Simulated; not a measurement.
**GaNi: relaxation by PAW and LAPW**

Where does GaNi settle (cell and atoms relaxed from the given volume), by PAW and LAPW? Both runs start alike, so that frozen cores can be judged against all electrons.

Program: an electronic-structure code. Level of theory: DFT r²SCAN, scalar-relativistic. These are calculated values, not measurements.

1 further run of the same task is left out (it didn't finish).

### 1 Starting point

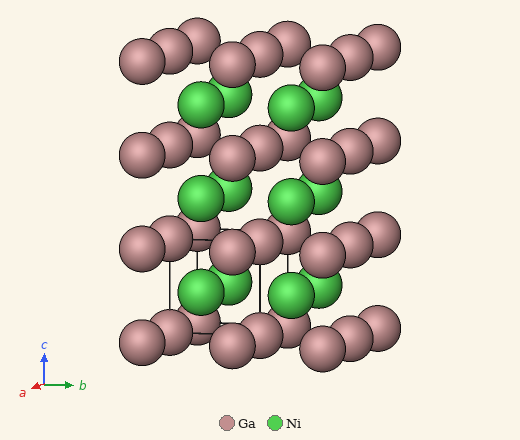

The starting structure, seen slightly off an axis (gallium pink, nickel green). 2×2×3 cells are drawn. Atoms on the faces are drawn again on the opposite ones.

Structure file:

```
CELL_PARAMETERS angstrom
2.88600 0.00000 0.00000
0.00000 2.88600 0.00000
0.00000 0.00000 2.88600
ATOMIC_POSITIONS crystal
Ga 0.00000 0.00000 0.00000
Ni 0.50000 0.50000 0.50000
```

The geometry is a database entry used as it stands. It may stem from high pressure or temperature, or be incomplete, so it serves as a test cell.

Atoms are numbered in the order of the input: Ga1, Ni2.

### 2 PAW on the default files

Contents of input.yaml:

```yaml
crystal:
  lattice:
    - [2.886, 0.0, 0.0]
    - [0.0, 2.886, 0.0]
    - [0.0, 0.0, 2.886]
  atoms:
    - { symbol: Ga, position: [0.0, 0.0, 0.0] }
    - { symbol: Ni, position: [0.5, 0.5, 0.5], spin: 1.5 }
magnetization:
  spin_polarized: true
kpoints:
  mp_grid: { grid: [11, 11, 11] }
scf:
  occupations: { method: fermi_dirac, width: 0.05 }
hamiltonian:
  xc: r2scan
  pseudopotentials: { kind: paw }
output:
  forces: true
  stress: true
  efg: { contact_densities: true }
relax:
  f_tol: 0.005
  max_steps: 80
  cell: {}
```

Command:

```console
$ dft run input.yaml --threads 1 --pin off --max-ram 3072MiB --backend cpu --events-out ev --progress --plain --runs-dir out
```

The log of the run, shortened:

```text
[...]
Pseudopotentials: kind: paw
Pseudopotential: Ga, paw, valence charge 13, recommended cutoff 500 eV (meta_gga)
Pseudopotential: Ni, paw, valence charge 18, recommended cutoff 500 eV (meta_gga)
Functional definition: r2SCAN
[...]
Crystal: 2 atoms, lattice volume = 24.037 Å³
Basis set: ecut = 500 eV, 619 PW (Γ), exchange–correlation on 96×96×96 points (64 copies of the dense FFT grid, shifted against one another)
Bands: 21, of which v1, the nominal top of the filled ones, is band 16 counted from 1 (15 counted from 0)
Symmetry: 48 space group operations
Space group: Pm-3m (ITA 221), of the structure as read, at distance tolerance 2.9e-5 Å
Magnetic group: BNS 221.92 (UNI 1594), of the structure as read, at distance tolerance 2.9e-5 Å
k-points: 56 of 1331
[...]
Starting moments: Σ|m| = 1.5 μB on 1 of 2 sites
[...]
SCF iter   1: F=—  HF=-9634.049868 eV  |F-HF|=—  |Δ(HF+E_count)|=         —  Δρ=6.98e-2 (↑4.37e-2 ↓6.98e-2)  dr2=4.26e-1  dr2_τ=1.14e-2  dr2_m=6.21e-1  M=0.703 μB ∫|m|=0.983 μB  β_m=0.56  ethr=9.31e-4  ⟨swp⟩=3.9  Hψ=15234  notcnv=0
[...]
WARN: the starting moments were not kept: the SCF closed with an absolute magnetisation of 2.8e-7 μB, where they sum to 1.5 μB in size (1 site). That is at most 0.1 of that sum. Measured as dr2_m measures the in/out step, that magnetisation stands 1.3e-13 eV from none, at or under the [...]
relax step   1: F+E_penalty+E_count = -9636.28699681 eV  Δ(F+E_penalty+E_count) = +0.000e0 eV  max|allowed force component| = 2.398e-28 eV/Å  Δτ_max = 0.0000 Å  P = -1.482 GPa  Ω = 24.037 Å³  (20 SCF iters, dr2 threshold 1.00e-7 eV, accepted)
[...]
Starting moments: Σ|m| = 1.5 μB on 1 of 2 sites; this step starts from the density that it was given
[...]
SCF iter   7: F=—  HF=-9636.287956 eV  |F-HF|=—  |Δ(HF+E_count)|=   2.03e-6  Δρ=8.17e-6 (↑8.17e-6 ↓7.38e-6)  dr2=4.83e-8  dr2_τ=5.83e-11  dr2_m=4.13e-11  M=-0.000 μB ∫|m|=0.000 μB  β_m=0.45  ethr=9.46e-10  ⟨swp⟩=2.0  Hψ=3866  notcnv=0  κ⁻¹=2.3e-6(r=6)
```

### 3 More of the same log: cell and atoms relaxed from 1.0 times the given volume

The log, continued, shortened:

```text
SCF iter   8: F=—  HF=-9636.287957 eV  |F-HF|=—  |Δ(HF+E_count)|=   7.30e-7  Δρ=3.53e-6 (↑1.95e-6 ↓3.53e-6)  dr2=4.86e-9  dr2_τ=1.50e-11  dr2_m=2.87e-10  M=0.000 μB ∫|m|=0.000 μB  β_m=0.30  ethr=1.56e-10  ⟨swp⟩=2.0  Hψ=4092  notcnv=0  κ⁻¹=2.5e-7(r=7)
[...]
relax step   2: F+E_penalty+E_count = -9636.28795675 eV  Δ(F+E_penalty+E_count) = -9.599e-4 eV  max|allowed force component| = 5.785e-29 eV/Å  Δτ_max = 0.0000 Å  P = -0.521 GPa  Ω = 23.904 Å³  energy of the carried Pulay correction = +1.224e-4 eV  (10 SCF iters, dr2 threshold 2.00e-7 eV, accepted)
[...]
relax step   3: F+E_penalty+E_count = -9636.28813789 eV  Δ(F+E_penalty+E_count) = -1.811e-4 eV  max|allowed force component| = 2.054e-30 eV/Å  Δτ_max = 0.0000 Å  P = +0.009 GPa  Ω = 23.832 Å³  energy of the carried Pulay correction = +1.885e-4 eV  (10 SCF iters, dr2 threshold 2.00e-7 eV, accepted)
[...]
            electrostatic potential = -4140.177308 V   contact ρ = 187239.692205 e/Å³   contact ρ_s (e/Å³): all electrons +0.000000, valence -0.000000
  atom   2  Ni V_zz =    +0.000000   η = 0.0000   by run symmetry: forbidden
            electrostatic potential = -3576.364180 V   contact ρ = 130273.442995 e/Å³   contact ρ_s (e/Å³): all electrons +0.000000, valence +0.000000
--- Relaxed structure (3 steps of the walk, 3 accepted, 1 SCFs on fresh bases) ---
  F+E_penalty+E_count = -9636.28795360 eV   max|allowed force component| = 2.087e-29 eV/Å   (the final SCF, on the basis selected at the relaxed cell)
  cell:  # Å, volume = 23.8320 Å³
    - [2.8777521475096117, -8.9876730738071e-34, 3.2098832406453924e-34]
    - [-9.30866139787164e-34, 2.8777521475096117, -3.209883240645393e-35]
    - [4.172848212839011e-34, -3.209883240645393e-35, 2.8777521475096117]
  atoms:
    - { symbol: Ga, position: [-6.395297516876358e-35, 7.99412189644191e-36, 2.780564137773209e-36] }
    - { symbol: Ni, position: [0.5, 0.5, 0.5] }
```

It took 57 s on 1 thread of Arm Neoverse V1, shared host.

Relaxation path:

```csv
step,energy from step 1 (eV/cell),largest force component (eV/Å),pressure (GPa),volume (Å³)
1,0.0000,0.0000,-1.48,24.04
2,-0.0010,0.0000,-0.52,23.90
3,-0.0011,0.0000,0.01,23.83
4,-0.0010,0.0000,0.00,23.83
```

Step 1 is the start. Step 4 repeats the geometry before on a plane-wave basis chosen anew for that cell, so the energy can jump there without any move; the table keeps such jumps.

| input's cell | before | after | change |
| --- | --- | --- | --- |
| a (Å) | 2.886 | 2.878 | -0.3 % |
| b (Å) | 2.886 | 2.878 | -0.3 % |
| c (Å) | 2.886 | 2.878 | -0.3 % |
| volume (Å³/atom) | 12.02 | 11.92 | -0.9 % |

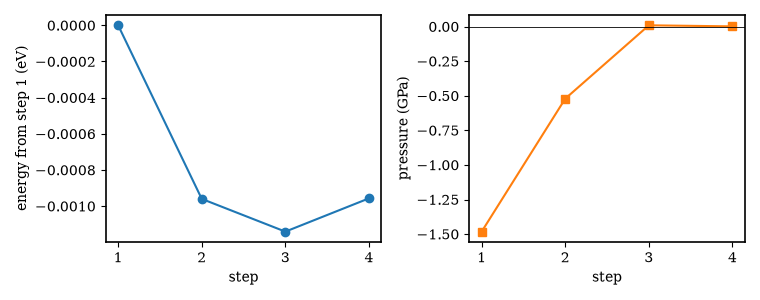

Energy and pressure along the PAW relaxation.

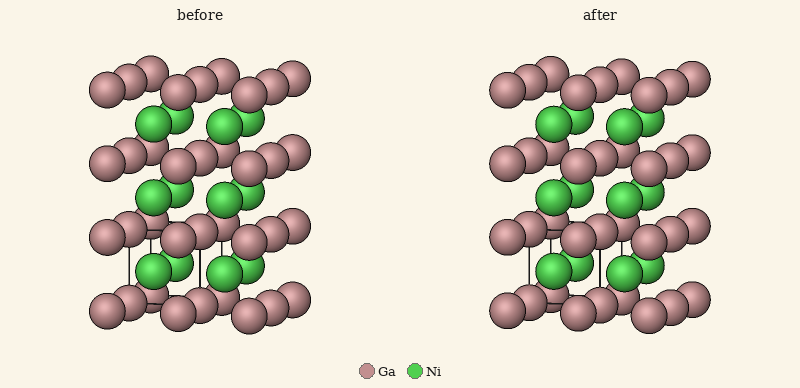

Start (left) and end (right) at the same scale.

### 4 LAPW, all electrons

Changes to input.yaml since step 2:

```diff
@@ -16,3 +16,3 @@
   xc: r2scan
-  pseudopotentials: { kind: paw }
+  pseudopotentials: { kind: all_electron, lapw: { basis_error: 0.001 } }
 output:
@@ -20,3 +20,2 @@
   stress: true
-  efg: { contact_densities: true }
 relax:
```

Command:

```console
$ dft run input.yaml --threads 1 --pin off --max-ram 3072MiB --backend cpu --events-out ev --progress --plain --runs-dir out
```

The log of the run, shortened:

```text
[...]
LAPW: plane waves up to 9.306 Å⁻¹, error target 1.0e-3 eV per atom; small_component_spin mean_spin; Ni in spheres of 1.212 Å, 18 of its electrons in bands, Dirac shells []; Ga in spheres of 1.212 Å, 21 of its electrons in bands, Dirac shells []
[...]
Pseudopotentials: kind: all_electron
Pseudopotential: Ga, LAPW, valence charge 21, Koelling and Harmon's equation, gaussian nucleus
Pseudopotential: Ni, LAPW, valence charge 18, Koelling and Harmon's equation, gaussian nucleus
[... 1 set-up line as earlier in the session ...]
[...]
Crystal: 2 atoms, lattice volume = 24.037 Å³
Basis set: ecut = 329.9332845029231 eV, 341 PW (Γ), exchange–correlation at level 3
Bands: 25, of which v1, the nominal top of the filled ones, is band 20 counted from 1 (19 counted from 0)
[... 2 set-up lines as earlier in the session ...]
Magnetic group: BNS 221.92 (UNI 1594), of the structure as read, at distance tolerance 2.9e-5 Å
k-points: 56 of 1331
[...]
Starting moments: Σ|m| = 1.5 μB on 1 of 2 sites
[...]
SCF iter   1: F=—  HF=-94298.696923 eV  |F-HF|=—  |Δ(HF+E_count)|=         —  Δρ=4.42e-2 (↑2.35e-2 ↓4.42e-2)  dr2=5.87e-1  dr2_τ=7.21e-1  dr2_m=1.93e-1  M=0.545 μB ∫|m|=0.756 μB  β_m=0.47  ethr=1.52e-3  ⟨swp⟩=2.0  Hψ=17517  notcnv=0
[...]
the basis was enlarged: its passes take 1.5 MiB over the memory plan, 2 of 2 planned eigensolver slots
[...]
WARN: the starting moments were not kept: the SCF closed with an absolute magnetisation of 2.7e-7 μB, where they sum to 1.5 μB in size (1 site). That is at most 0.1 of that sum. Measured as dr2_m measures the in/out step, that magnetisation stands 6.0e-15 eV from none, at or under the [...]
relax step   1: F+E_penalty+E_count = -94299.27639297 eV  Δ(F+E_penalty+E_count) = +0.000e0 eV  max|allowed force component| = 3.944e-31 eV/Å  Δτ_max = 0.0000 Å  P = -1.562 GPa  Ω = 24.037 Å³  (17 SCF iters, accepted)
[...]
Starting moments: Σ|m| = 1.5 μB on 1 of 2 sites; this step starts from the density that it was given
[...]
SCF iter   3: F=—  HF=-94299.277318 eV  |F-HF|=—  |Δ(HF+E_count)|=   5.71e-6  Δρ=1.19e-5 (↑1.19e-5 ↓1.19e-5)  dr2=1.94e-7  dr2_τ=1.51e-6  dr2_m=7.44e-15  M=-0.000 μB ∫|m|=0.000 μB  β_m=0.32  ethr=1.97e-9  ⟨swp⟩=3.0  Hψ=8284  notcnv=0  κ⁻¹=2.4e-2(r=2)
```

### 5 The output, continued: cell and atoms relaxed from 1.0 times the given volume, LAPW in place of PAW files

The log, continued, shortened:

```text
SCF iter   4: F=—  HF=-94299.277323 eV  |F-HF|=—  |Δ(HF+E_count)|=   5.00e-6  Δρ=5.29e-6 (↑5.29e-6 ↓5.29e-6)  dr2=3.42e-8  dr2_τ=1.00e-9  dr2_m=9.32e-16  M=-0.000 μB ∫|m|=0.000 μB  β_m=0.30  ethr=4.98e-10  ⟨swp⟩=3.0  Hψ=8398  notcnv=0  κ⁻¹=2.9e-4(r=3)
[...]
relax step   2: F+E_penalty+E_count = -94299.27732484 eV  Δ(F+E_penalty+E_count) = -9.319e-4 eV  max|allowed force component| = 4.930e-31 eV/Å  Δτ_max = 0.0000 Å  P = -0.555 GPa  Ω = 23.897 Å³  (8 SCF iters, accepted)
[...]
relax step   3: F+E_penalty+E_count = -94299.27745527 eV  Δ(F+E_penalty+E_count) = -1.304e-4 eV  max|allowed force component| = 1.972e-31 eV/Å  Δτ_max = 0.0000 Å  P = +0.010 GPa  Ω = 23.820 Å³  (8 SCF iters, accepted)
[...]
Fermi energy:    18.402877 eV
[...]
--- Forces (eV/Å), atoms counted from 1 ---
  atom   1  Ga     0.00000000     0.00000000    -0.00000000
  atom   2  Ni    -0.00000000    -0.00000000     0.00000000
[...]
--- Stress (GPa, compression-positive) ---
        0.009926      -0.000000       0.000000
       -0.000000       0.009926      -0.000000
        0.000000      -0.000000       0.009926
  P = ⅓ Tr σ = 0.0099 GPa (0.099 kbar)
--- Relaxed structure (3 steps of the walk, 3 accepted, 1 SCFs on fresh bases) ---
  F+E_penalty+E_count = -94299.27745446 eV   max|allowed force component| = 7.889e-31 eV/Å   (the final SCF, on the basis selected at the relaxed cell)
  cell:  # Å, volume = 23.8197 Å³
    - [2.8772585324192175, 2.0523190969876482e-33, -1.6049416203226965e-35]
    - [2.0523190969876482e-33, 2.8772585324192175, 8.024708101613482e-36]
    - [-1.6049416203226965e-35, 8.024708101613482e-36, 2.8772585324192175]
  atoms:
    - { symbol: Ga, position: [-1.390282068886573e-35, 3.128134654994624e-36, 2.7805641377732093e-36] }
    - { symbol: Ni, position: [0.5, 0.5, 0.5] }
```

Run time: 2.3 min. Hardware: 1 thread of Arm Neoverse V1, shared host.

Step by step:

```csv
step,energy from step 1 (eV/cell),largest force component (eV/Å),pressure (GPa),volume (Å³)
1,0.0000,0.0000,-1.56,24.04
2,-0.0009,0.0000,-0.55,23.90
3,-0.0011,0.0000,0.01,23.82
4,-0.0011,0.0000,0.01,23.82
```

Step 1 is the start. Step 4 repeats the geometry before on a plane-wave basis chosen anew for that cell, so the energy can jump there without any move; the table keeps such jumps.

| input's cell | before | after | change |
| --- | --- | --- | --- |
| a (Å) | 2.886 | 2.877 | -0.3 % |
| b (Å) | 2.886 | 2.877 | -0.3 % |
| c (Å) | 2.886 | 2.877 | -0.3 % |
| volume (Å³/atom) | 12.02 | 11.91 | -0.9 % |

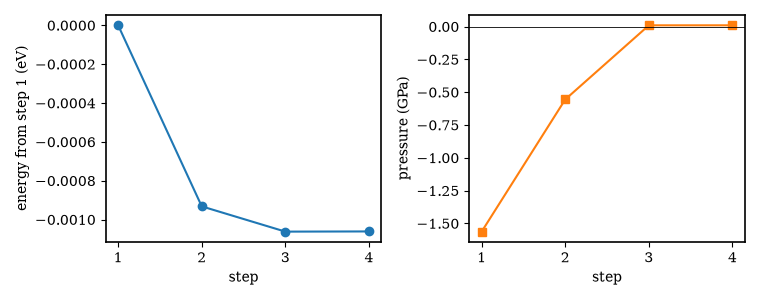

Energy and pressure along the LAPW relaxation.

### 6 What came out

| quantity | value |
| --- | --- |
| PAW: cell | a = 2.878 Å, b = 2.878 Å, c = 2.878 Å, α = 90.00°, β = 90.00°, γ = 90.00° |
| PAW: volume | 11.916 Å³/atom |
| PAW: energy gained | 0.6 meV/atom |
| PAW: accepted moves | 2 |
| PAW: space group | Pm-3m → Pm-3m |
| LAPW: cell | a = 2.877 Å, b = 2.877 Å, c = 2.877 Å, α = 90.00°, β = 90.00°, γ = 90.00° |
| LAPW: volume | 11.910 Å³/atom |
| LAPW: energy gained | 0.5 meV/atom |
| LAPW: accepted moves | 2 |
| LAPW: space group | Pm-3m → Pm-3m |

In words: By PAW the volume changes by -0.9 % in 2 moves, and the energy falls by 0.6 meV/atom. PAW's final volume lies +0.05 % from LAPW's, and its energy gain differs from LAPW's by less than 0.1 meV/atom. The price, with the outputs that each input asks for: 2.3 min for LAPW against 57 s for PAW, about 2.5 to one.
